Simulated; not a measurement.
Single-point calculation, with input and output: AlNi

The run: single-point calculation of AlNi (Pm-3m, 2 atoms in the cell). Method and program: DFT, LDA, plane waves, PAW, Ueff = 5 eV on Ni d, no spin polarisation.

The structure derives from a Materials Project entry. Figures and captions count atoms from 1; the log counts them from 0 in places.

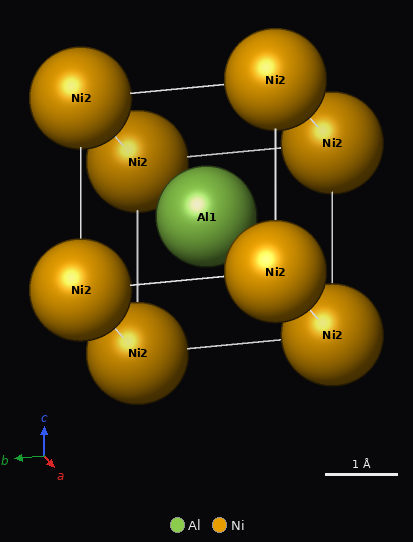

Figure 1. The structure (spheres-only view of the cell of the calculation, set on other vectors, seen at an oblique angle; atoms are numbered from 1 in the order of the input).

## Input file
```yaml
crystal:
  lattice:
    - [2.8327472907, 0.0, 0.0]
    - [0.0, 4.0061096373, 0.0]
    - [0.0, 2.0030548186, 2.0030548186]
  atoms:
    - { symbol: Al, position: [0.5, 0.5, 0.0] }
    - { symbol: Ni, position: [0.0, 0.0, 0.0] }
basis:
  ecutwfc: "200 eV"
kpoints:
  mp_grid: { grid: [12, 9, 17] }
hamiltonian:
  xc: lda
  hubbard: { sites: [{ species: Ni, l: d, u_eff: 5.0 }], double_counting: fll }
scf:
  occupations: { method: gaussian, width: 0.1 }
output:
  forces: true
  eigenvalues: true
  stress: true
```

Run on 4 threads of AMD EPYC (Zen 3), 189 GiB of memory available, shared host.

Run as:
```bash
dft run input.yaml --threads 4 --pin off --max-ram 8192MiB --backend cpu --events-out ev --progress --plain --runs-dir out
```

## What the program printed
```
Warning: basis.ecutwfc = 200 eV is below the records' recommended 420 eV, and the density's cutoff is lower with it unless basis.ecutrho_ratio is high enough to keep the records' density cutoff: compare with a run at a higher cutoff
Warning: crystal.symmetry: narrowed to the stabiliser of the k-point mesh — unitary ops 48 → 4; excluded 44 operations that carry a point of the 12×9×17 mesh (shift [0, 0, 0]) off the mesh (the run samples exactly the mesh kpoints.mp_grid names, as under crystal.symmetry.detect: false, and its converged state has the mesh's symmetry, not the crystal's; ε∞, the Born charges and the force constants of a linear response (`dielectric:` by the response, `phonons.method: dfpt`) are averaged over those of the crystal's operations that the state keeps within a tolerance, where `mesh_tensors`, `unaveraged_element` or `gamma_mean_max_change_ev_ang2` stands beside them; a row that `dielectric.field_direction` solves alone is averaged likewise, with nothing beside; a Γ-centred mesh of equal divisions is mapped onto itself by every operation and keeps the whole group, as does a half-shifted one under kpoints.further_shifts: images)
Al: projections on atomic orbitals take those of the free atom [Ne] 3s2 3p1, of charge +0.00 (hamiltonian.pseudopotentials.projection_atoms); the dataset's partial waves leave at most 3.3e-8 of an orbital's norm unspanned inside its sphere
Ni: projections on atomic orbitals take those of the free atom [Ne] 3s2 3p6 3d8 4s2, of charge +0.00 (hamiltonian.pseudopotentials.projection_atoms); the dataset's partial waves leave at most 1.6e-6 of an orbital's norm unspanned inside its sphere
Engine: dft, x86_64-unknown-linux-gnu
Pseudopotentials: kind: paw
Pseudopotential: Al, paw, valence charge 3, recommended cutoff 420 eV (normal), Al.paw
Pseudopotential: Ni, paw, valence charge 18, recommended cutoff 420 eV (normal), Ni.paw
Functional definition: SPW92
  exchange = slater_x
  correlation = pw_c
Crystal: 2 atoms, lattice volume = 22.731 Å³
Basis set: ecut = 200 eV, 147 PW (Γ)
Bands: 15, of which v1, the nominal top of the filled ones, is band 11 counted from 1 (10 counted from 0)
Symmetry: 4 space group operations
k-points: 539 of 1836
Non-local potential: Al, projectors of the file, l = 0: 2, l = 1: 2, l = 2: 1
Non-local potential: Ni, projectors of the file, l = 0: 3, l = 1: 2, l = 2: 3, l = 3: 1
PAW form: soft (Blöchl's): semilocal exchange-correlation on the pseudo side does not see the compensation charge
PAW frozen core: Al, regenerated for the run's functional, and the local potential with it (the file was generated under x = pbe(κ = 0.804, μ = 0.2195149727645171), c = pbe(β = 0.06672455060314922))
PAW frozen core: Ni, regenerated for the run's functional, and the local potential with it (the file was generated under x = pbe(κ = 0.804, μ = 0.2195149727645171), c = pbe(β = 0.06672455060314922))
PAW one-centre angular grid: Al, 110 points (default); XC on 64 Gauss nodes
PAW one-centre angular grid: Ni, 590 points (default); XC on 64 Gauss nodes
Initial density: superposition of atomic densities (chi_scale 0.1, normalization cell, long waves kept (reshape's long-wave potential 0.00 eV rms))
Initial wavefunctions: pseudopotential atomic-orbital guess
Functional: x = slater, c = lda
SCF iter   1: F=—  HF=-6272.006911 eV  |F-HF|=—  |Δ(HF+E_count)|=         —  Δρ=8.75e-2  dr2=1.23e0  ethr=3.10e-3  ⟨swp⟩=3.9  Hψ=35420  notcnv=0
preconditioner: auto → none  [metal: Δε(μ)=0.033 eV  Ē_g=11.019 eV  σ=0.100 eV  W_gap=0.19  n_scr=6 (ndim 8)  ℏωp=28.1 eV  f_vac=0.000  D(μ)=0.59/eV (n_scr^D=0)  sad-step TF]
SCF iter   2: F=—  HF=-6271.601262 eV  |F-HF|=—  |Δ(HF+E_count)|=   4.06e-1  Δρ=1.62e-1  dr2=5.71e0  ethr=3.10e-3  ⟨swp⟩=2.0  Hψ=20300  notcnv=0  defer=182
SCF iter   3: F=—  HF=-6273.623567 eV  |F-HF|=—  |Δ(HF+E_count)|=    2.02e0  Δρ=3.73e-1  dr2=2.17e1  ethr=3.10e-3  ⟨swp⟩=3.1  Hψ=21917  notcnv=0  defer=191  recentre
SCF iter   4: F=—  HF=-6270.557537 eV  |F-HF|=—  |Δ(HF+E_count)|=    3.07e0  Δρ=4.11e-2  dr2=3.16e-1  ethr=3.10e-3  ⟨swp⟩=2.6  Hψ=20774  notcnv=0  defer=135
SCF iter   5: F=—  HF=-6270.503162 eV  |F-HF|=—  |Δ(HF+E_count)|=   5.44e-2  Δρ=6.92e-3  dr2=7.35e-3  ethr=1.50e-3  ⟨swp⟩=2.0  Hψ=14570  notcnv=0  defer=190
SCF iter   6: F=—  HF=-6270.502453 eV  |F-HF|=—  |Δ(HF+E_count)|=   7.09e-4  Δρ=2.44e-3  dr2=1.06e-3  ethr=3.50e-5  ⟨swp⟩=1.0  Hψ=9468  notcnv=0  defer=188
SCF iter   7: F=—  HF=-6270.502306 eV  |F-HF|=—  |Δ(HF+E_count)|=   1.47e-4  Δρ=4.78e-4  dr2=4.36e-5  ethr=5.07e-6  ⟨swp⟩=1.1  Hψ=7955  notcnv=0  defer=188
SCF iter   8: F=—  HF=-6270.502301 eV  |F-HF|=—  |Δ(HF+E_count)|=   5.35e-6  Δρ=1.35e-4  dr2=3.37e-6  ethr=2.07e-7  ⟨swp⟩=1.2  Hψ=8245  notcnv=0  defer=188
SCF iter   9: F=-6270.502300 eV  HF=-6270.502300 eV  |F-HF|=4.22e-8  |Δ(HF+E_count)|=   3.53e-7  Δρ=1.73e-5  dr2=5.55e-8  ethr=4.76e-10  ⟨swp⟩=4.1  Hψ=29730  notcnv=0
SCF 1 converged in 9 iterations: F = -6270.502300 eV  dr2 = 5.55e-8
  greatest PAW one-centre occupation: 1.042 electrons in one spin orbital (limit 2), on the Ni atom at site 1 (counted from 0), in its partial waves of l = 1
SCF converged after 9 iterations
Free energy (F): -6270.502300 eV
Harris-Foulkes:  -6270.502300 eV  (|F-HF|=4.22e-8)
Internal energy: -6270.498920 eV  (E = F + TS)
E sigma→0 (E₀):  -6270.500610 eV
Entropy (-TS):   -0.003380 eV (-1.690 meV/atom)
Fermi energy:    13.781956 eV
--- Per-component energies (eV) ---
  E_band       = -341.985991
  E_kinetic    = 352.008817
  E_local      = -4444.571552  (includes V_loc(G=0)·N_el)
  E_nonlocal   = 700.035333
  E_hartree    = 1936.452194
  E_xc         = -128.829202
  E_vxc        = -145.255353  (∫ρ·V_xc dr)
  E_hubbard    = 1.688141  (on-site DFT+U / exact-exchange correction)
  E_vhub       = -19.802605  (the Hubbard potential's part of the band-sum identity)
  E_paw        = -2066.278743  (= ΣΔE_a)
  E_vpaw       = -657.353073  (= ΣTr[D̂ρ^β])
  E_aug_tail   = 0.027432  (compensation charges beyond the density's cutoff)
  E_ewald      = -2621.521178
  E_core_change = 0.489837  (= ΣΔE_core)
  E_smearing   = -0.003380  (= −TS)
  E_closure    = -0.000000  (closes the sum)
  Σ components = -6270.502300   (vs F -6270.502300, Δ=0.00e0)
--- Forces (eV/Å), atoms counted from 1 ---
  atom   1  Al     0.00000000     0.00000000     0.00000000
  atom   2  Ni     0.00000000     0.00000000     0.00000000
  max |Σ_I F_I| component: 0.00e0 eV/Å
--- Stress (GPa, compression-positive) ---
       -3.855319       0.000000      -0.000000
        0.000000      -3.438894       0.511832
       -0.000000       0.511832      -2.303005
  P = ⅓ Tr σ = -3.1991 GPa (-31.991 kbar)
--- Band table (eV; the first three rows and the last of 539) ---
  k-point 0: bands = ["-89.2142", "-49.2563", "-49.2497", "-49.2433", "2.8966", "9.5551", "9.5582", "11.4211", "11.4245", "11.4262", "20.5171", "20.5172", "20.5174", "22.2267", "22.2290"]
  k-point 1: bands = ["-89.2330", "-49.4265", "-49.2933", "-49.2746", "3.0278", "9.3587", "9.5199", "11.2257", "11.2552", "11.3713", "19.4193", "19.7482", "20.6559", "22.6808", "23.4631"]
  k-point 2: bands = ["-89.2362", "-49.3793", "-49.3286", "-49.2610", "3.4269", "9.4613", "9.7076", "11.0541", "11.1110", "11.2597", "17.8813", "18.6542", "21.0570", "23.2993", "25.5192"]
  k-point 538: bands = ["-89.2166", "-49.3278", "-49.3206", "-49.0673", "7.7863", "9.9286", "10.7366", "10.7380", "11.8965", "11.9733", "11.9784", "15.7703", "16.1105", "26.6049", "28.1589"]
Occupation matrices written to [file]
```

## Key numbers

| quantity | value |
| --- | --- |
| outcome | converged |
| space group (tolerance 0.01 Å) | Pm-3m (221) |
| electrons treated | 21 |
| free energy | −6270.5023 eV |
| Fermi energy | 13.782 eV |
| gap on the k-point mesh | none (metallic) |
| pressure | −3.20 GPa |
| largest force (length of the vector) | under 0.001 eV/Å |
| wall time | 22 s (CPU time 31 s) |
| peak memory | 0.4 GiB |

## Notes

Settings chosen away from the usual ones: hamiltonian.hubbard set to {"sites": [{"species": "Ni", "l": "d", "u_eff": 5.0}], "double_counting": "fll"}; basis.ecutwfc set to 200 eV (from 420). These settings are looser than, or depart from, a standard set-up, so the numbers are not reference values for this system. Warnings of the run: the cutoff is below the recommended one; the k-point mesh lowers the symmetry that the run can use. The run has no spin polarisation, so a magnetic state may lie lower.
